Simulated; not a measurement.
Run report: TiO2, single-point calculation

The run: single-point calculation of TiO2 (3 atoms in the cell). Method and program: DFT PBE+D3(BJ), scalar-relativistic, plane waves, PAW, PAW set soft_1, no spin polarisation.

The structure derives from a Materials Project entry. Figures and captions count atoms from 1; the log counts them from 0 in places.

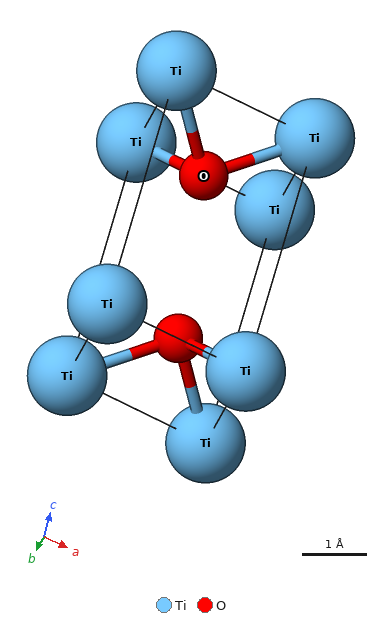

Fig. 1: The input geometry (ball-and-stick view of the reduced cell, seen at an oblique angle).

Input:
```yaml
crystal:
  lattice:
    - [1.4862023484, 0.8580593258, 4.8692561771]
    - [-1.4862023484, 0.8580593258, 4.8692561771]
    - [0.0, -1.716118652, 4.869256177]
  atoms:
    - { symbol: Ti, position: [0.0, 0.0, 0.0] }
    - { symbol: O, position: [0.6039143768, 0.6039143768, 0.5846849372] }
    - { symbol: O, position: [0.3960856232, 0.3960856232, 0.4153150628] }
basis:
  ecutwfc: 520.0
kpoints:
  mp_grid: { grid: [12, 12, 12] }
hamiltonian:
  xc: pbe
  pseudopotentials: { kind: paw, paw: { folder: soft_1 } }
  dispersion: d3bj
scf:
  occupations: { method: gaussian, width: 0.05 }
output:
  forces: true
  stress: true
  eigenvalues: true
  write_density: true
  write_potential: true
  elf: true
  volumetric_format: npy
```

Machine: 1 thread of Arm Neoverse N1, 98 GiB of memory available, shared host.

Launched with:
```bash
dft run input.yaml --threads 1 --pin off --max-ram 2048MiB --backend cpu --events-out ev --progress --plain --runs-dir out
```

The program's output:
```
basis.fft_grid_basis auto: the FFT boxes are laid along the combinations [[1, -1, 0], [0, 1, 0], [0, -1, 1]] of the cell's own vectors, 2.972, 5.163 and 2.972 Å long. The dense box has 24×40×24 points. Along the cell's own vectors, as sized, it would have 40×40×40, 2.78 times as many. Of the 4 symmetry operations that the crystal satisfies within crystal.symmetry.tolerance (time reversal apart; of a slab, those that keep its plane) the dense box along the cell's own vectors carries 4, and the one as laid loses 2 of those. basis.fft_grid_basis: typed keeps the cell's own vectors: state it where this run's energies or levels are differenced outside the engine with another run's, or held beside a run that keeps those vectors. Those combinations have planes normal to reciprocal vector 3, as the cell's own vectors have. Each planar average written beside output.write_density, output.write_potential has a row for each plane of the box: 24. The volumetric files lie along those combinations, not along the cell's own vectors: a cube or XSF file states them, and fields.json those of NumPy files.
Engine: dft, aarch64-unknown-linux-gnu
Pseudopotentials: kind: paw
Pseudopotential: Ti, paw, valence charge 12, recommended cutoff 420 eV (normal), [file]
Pseudopotential: O, paw, valence charge 6, recommended cutoff 420 eV (normal), [file]
Functional definition: PBE
  parameter kappa = 0.804
  parameter beta = 0.06672455060314922
  exchange = pbe_x(kappa = kappa, mu = beta*pi^2/3)
  correlation = pbe_c(beta = beta)
Crystal: 3 atoms, lattice volume = 37.257 Å³
Basis set: ecut = 520 eV, 1033 PW (Γ), FFT grids on a1−a2, a2, −a2+a3, exchange–correlation on 48×80×48 points (8 copies of the dense FFT grid, shifted against one another)
Bands: 16, of which v1, the nominal top of the filled ones, is band 12 counted from 1 (11 counted from 0)
Symmetry: 4 space group operations
Space group: C2/m (ITA 12), of the structure as read, at distance tolerance 3.3e-5 Å
k-points: 476 of 1728
Non-local potential: Ti, projectors of the file, l = 0: 3, l = 1: 2, l = 2: 3, l = 3: 1
Non-local potential: O, projectors of the file, l = 0: 2, l = 1: 2, l = 2: 1
PAW form: soft (Blöchl's): semilocal exchange-correlation on the pseudo side does not see the compensation charge
PAW one-centre angular grid: Ti, 590 points (default); XC on 64 Gauss nodes
PAW one-centre angular grid: O, 110 points (default); XC on 64 Gauss nodes
Initial density: superposition of atomic densities (chi_scale 0.1, normalization cell, long waves kept (reshape's long-wave potential 0.08 eV rms))
Initial wavefunctions: pseudopotential atomic-orbital guess
Functional: x = pbe(κ = 0.804, μ = 0.2195149727645171), c = pbe(β = 0.06672455060314922)
SCF iter   1: F=—  HF=-3639.331744 eV  |F-HF|=—  |Δ(HF+E_count)|=         —  Δρ=5.40e-2  dr2=1.98e0  ethr=3.10e-3  ⟨swp⟩=6.1  Hψ=35486  notcnv=0
preconditioner: auto → none  [insulator: Δε(μ)=1.776 eV  Ē_g=9.537 eV  σ=0.050 eV  W_gap=1.00  n_scr=8 (ndim 8)  ℏωp=24.3 eV  f_vac=0.073  D(μ)=0.00/eV (n_scr^D=0)  ε∞_Penn≈7.5]
SCF iter   2: F=—  HF=-3639.004913 eV  |F-HF|=—  |Δ(HF+E_count)|=   3.27e-1  Δρ=5.27e-2  dr2=1.26e0  ethr=3.10e-3  ⟨swp⟩=2.5  Hψ=16555  notcnv=0
SCF iter   3: F=—  HF=-3638.958143 eV  |F-HF|=—  |Δ(HF+E_count)|=   4.68e-2  Δρ=5.09e-2  dr2=8.98e-1  ethr=3.10e-3  ⟨swp⟩=2.5  Hψ=14239  notcnv=0
SCF iter   4: F=—  HF=-3638.838928 eV  |F-HF|=—  |Δ(HF+E_count)|=   1.19e-1  Δρ=1.35e-2  dr2=3.15e-2  ethr=3.10e-3  ⟨swp⟩=2.0  Hψ=13326  notcnv=0
SCF iter   5: F=—  HF=-3638.848699 eV  |F-HF|=—  |Δ(HF+E_count)|=   9.77e-3  Δρ=5.11e-3  dr2=9.89e-3  ethr=1.31e-4  ⟨swp⟩=2.8  Hψ=12203  notcnv=0
SCF iter   6: F=—  HF=-3638.847943 eV  |F-HF|=—  |Δ(HF+E_count)|=   7.56e-4  Δρ=2.01e-3  dr2=1.85e-3  ethr=4.12e-5  ⟨swp⟩=1.5  Hψ=7856  notcnv=0
SCF iter   7: F=—  HF=-3638.847621 eV  |F-HF|=—  |Δ(HF+E_count)|=   3.22e-4  Δρ=2.47e-4  dr2=2.22e-5  ethr=7.72e-6  ⟨swp⟩=2.1  Hψ=12223  notcnv=0
SCF iter   8: F=—  HF=-3638.847596 eV  |F-HF|=—  |Δ(HF+E_count)|=   2.46e-5  Δρ=3.19e-5  dr2=2.65e-7  ethr=9.27e-8  ⟨swp⟩=2.4  Hψ=11061  notcnv=0
SCF iter   9: F=-3638.847596 eV  HF=-3638.847596 eV  |F-HF|=1.71e-9  |Δ(HF+E_count)|=   4.28e-8  Δρ=4.02e-6  dr2=2.79e-9  ethr=4.17e-10  ⟨swp⟩=10.3  Hψ=54756  notcnv=0
SCF 1 converged in 9 iterations: F = -3638.847596 eV  dr2 = 2.79e-9
  greatest PAW one-centre occupation: 0.999 electrons in one spin orbital (limit 2), on the Ti atom at site 0 (counted from 0), in its partial waves of l = 0
SCF converged after 9 iterations
Free energy (F): -3638.847596 eV
Harris-Foulkes:  -3638.847596 eV  (|F-HF|=1.71e-9)
Internal energy: -3638.847596 eV  (E = F + TS)
E sigma→0 (E₀):  -3638.847596 eV
Fermi energy:    7.164777 eV
--- Per-component energies (eV) ---
  E_band       = -262.174969
  E_kinetic    = 613.827193
  E_local      = -2199.687766  (includes V_loc(G=0)·N_el)
  E_nonlocal   = 161.533198
  E_hartree    = 873.265540
  E_xc         = -259.854632
  E_vxc        = -328.795739  (∫ρ·V_xc dr)
  E_paw        = -1364.408913  (= ΣΔE_a)
  E_vpaw       = -255.582008  (= ΣTr[D̂ρ^β])
  E_aug_tail   = 0.000380  (compensation charges beyond the density's cutoff)
  E_ewald      = -1462.922439
  E_disp       = -0.600156  (pairwise vdW)
  E_smearing   = -0.000000  (= −TS)
  E_closure    = 0.000000  (closes the sum)
  Σ components = -3638.847596   (vs F -3638.847596, Δ=0.00e0)
--- Forces (eV/Å), atoms counted from 1 ---
  atom   1  Ti     0.00000000    -0.00000000    -0.00000000
  atom   2  O      0.00000000    -0.40009947     0.82837086
  atom   3  O      0.00000000     0.40009947    -0.82837086
  max |Σ_I F_I| component: 5.55e-17 eV/Å
--- Stress (GPa, compression-positive) ---
       -4.284679      -0.000000      -0.000000
       -0.000000      -3.839877       3.542096
       -0.000000       3.542096      -6.514694
  P = ⅓ Tr σ = -4.8798 GPa (-48.798 kbar)
--- Band table (eV; the first three rows and the last of 476) ---
  k-point 0: bands = ["-50.6341", "-26.9012", "-26.6261", "-26.6190", "-11.6844", "-9.9313", "1.6271", "2.2841", "2.3609", "5.4568", "5.5051", "5.7279", "8.3207", "8.4276", "9.8474", "12.1990"]
  k-point 1: bands = ["-50.6291", "-26.8921", "-26.6608", "-26.6339", "-11.5933", "-9.9786", "1.7397", "2.2604", "2.4333", "5.0767", "5.3471", "5.8102", "8.4147", "8.5994", "9.8309", "12.1573"]
  k-point 2: bands = ["-50.6154", "-26.8672", "-26.7733", "-26.6552", "-11.3437", "-10.1050", "2.0574", "2.2316", "2.6261", "4.2281", "5.0064", "5.9435", "8.5554", "8.9689", "9.7795", "11.9626"]
  k-point 475: bands = ["-50.6341", "-26.9022", "-26.6261", "-26.6190", "-11.5649", "-10.1034", "2.2504", "2.3274", "2.4408", "4.4646", "5.5488", "5.5828", "8.3242", "8.4306", "10.0517", "12.1395"]
```

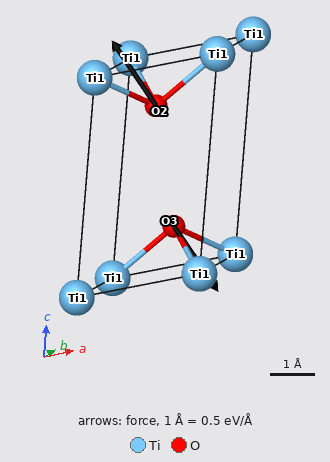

Fig. 2: Forces on the atoms as black arrows (ball-and-stick view of the reduced cell, seen slightly off an axis; atoms are numbered from 1 in the order of the input). The largest act on O2, O3 (0.92 eV/Å). The geometry is not a stationary point of this energy.

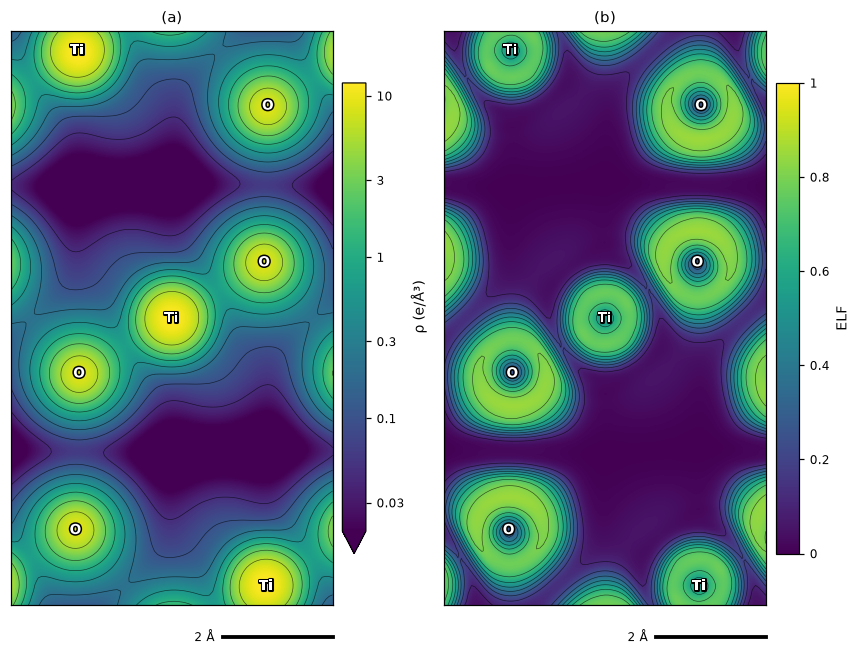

Fig. 3: (a) valence charge density (pseudo); (b) electron localisation function on the (010) plane of the conventional cell. The section cuts through Ti and O sites. Ti–O (1.96 Å): ρ at the midpoint is about 0.73 e/Å³; the ELF is about 0.20 at the midpoint. Away from the nuclei the density in this plane falls to 0.007 e/Å³ at its lowest. The strong features right at Ti lie inside the PAW spheres (semicore, d or f shells) and say nothing about bonding. The fields are those of the smooth PAW valence density.

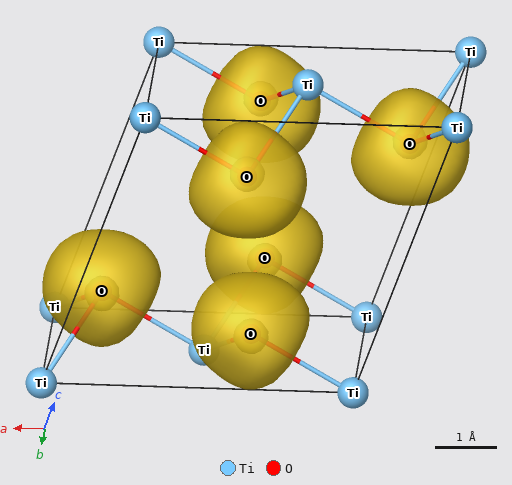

Fig. 4: Isosurface of the electron localisation function at 0.6 (yellow), seen at an oblique angle. Only the valence region is drawn (cores and ρ < 0.01 e/Å³ removed). Sticks mark near contacts. The outline is the cell set on symmetry axes. Profiles from the grid: Ti–O (1.96 Å): the ELF is about 0.20 at the midpoint. Ti–O (2.01 Å): the ELF is about 0.20 at the midpoint.

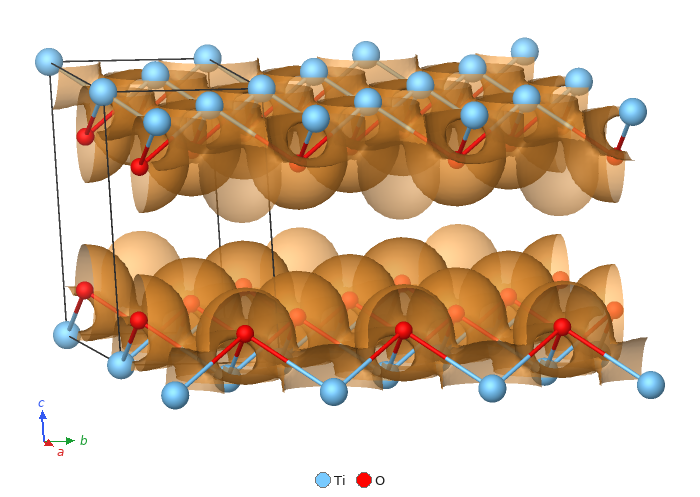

Fig. 5: Isosurface of the valence pseudo-density at 0.5 e/Å³ (orange), seen slightly off an axis. Sticks mark near contacts. The outline is the cell set on symmetry axes. At this value the density is joined into sheets; it holds about 85 % of the electrons treated as valence (semicore included). On the grid the lowest density along these lines, outside the cores, is 0.73 e/Å³ (Ti–O, 1.96 Å) and 0.65 e/Å³ (Ti–O, 2.01 Å).

Summary:

```csv
quantity,value
outcome,converged
space group (tolerance 0.01 Å),C2/m (12)
electrons treated,24
free energy,−3638.8476 eV
Fermi energy,7.165 eV
gap on the k-point mesh,2.31 eV
pressure,−4.88 GPa
largest force (length of the vector),0.920 eV/Å
wall time,59 s
peak memory,0.55 GiB
```
